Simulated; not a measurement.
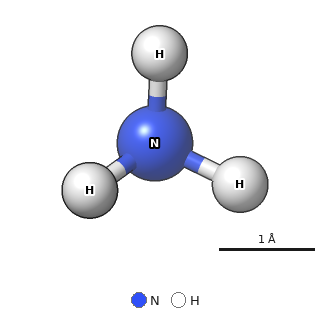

The structure (ball-and-stick view, seen at a tilt).

NH3: single-point calculation

The run: single-point calculation of NH3. Method and program: RKS BLYP-D4/def2-TZVPP.

The geometry comes from this level: PBE0-D4/def2-TZVP.

Input file
```yaml
crystal:
  periodic: [false, false, false]
  atoms:
    - {symbol: N, position_ang: [0.595379, 0.749434, -0.530110]}
    - {symbol: H, position_ang: [0.275409, 1.398802, -1.238120]}
    - {symbol: H, position_ang: [1.346559, 0.208614, -0.940691]}
    - {symbol: H, position_ang: [0.999777, 1.300190, 0.217192]}
basis:
  gaussian: {orbitals: def2-TZVPP}
hamiltonian: {xc: {name: BLYP}, dispersion: d4}
```

Machine: 4 threads of Arm Neoverse V1, 23 GiB of memory available, shared host.

Launched with:
```bash
dft run in.yaml --threads 4 --pin off --events-out ev --progress --plain --max-ram 9574MiB
```

The program's output
```
Functional definition: BLYP
  name "BLYP"
  cite "Becke, Phys. Rev. A 38, 3098 (1988) doi:10.1103/PhysRevA.38.3098"
  cite "Lee, Yang & Parr, Phys. Rev. B 37, 785 (1988) doi:10.1103/PhysRevB.37.785"
  parameter beta = 0.0042
  parameter a = 0.04918
  parameter b = 0.132
  parameter c = 0.2533
  parameter d = 0.349
  exchange = b88_x(beta = beta)
  correlation = lyp_c(a = a, b = b, c = c, d = d)
332 factors; their error is unknown
mean field evaluation 1: about -1530.1334 eV, gradient 7.0e1 eV
mean field evaluation 2: about -1504.8990 eV, gradient 1.1e2 eV
mean field evaluation 4: about -1539.1090 eV, gradient 1.2e0 eV
mean field evaluation 8: about -1539.1079 eV, gradient 2.0e-2 eV
mean field -1539.10793501 eV, -56.5611733670 hartree, gradient 5.0e-5 eV, S^2 0.000000; 0 other end points of the search recorded, 0 dependent functions left out
reference -1539.10812059 eV, -56.5611801868 hartree; 5, 5 occupied and 68, 68 virtual orbitals, 332 factors
Total energy: -1539.13557021 eV, -56.5621889417 hartree
```

Results in brief

```csv
quantity,value
outcome,converged
total energy,−1539.1356 eV
mean-field energy,−1539.1081 eV
dispersion energy,−0.0274 eV
SCF solution under orbital rotations,stable
peak memory,0.42 GiB
```

Timing: the BLYP-D4/def2-TZVPP run behind this (4 atoms in its input) needed 0.2 s of wall time on 4 threads of Arm Neoverse V1. The machine was shared, and the program was a development build.
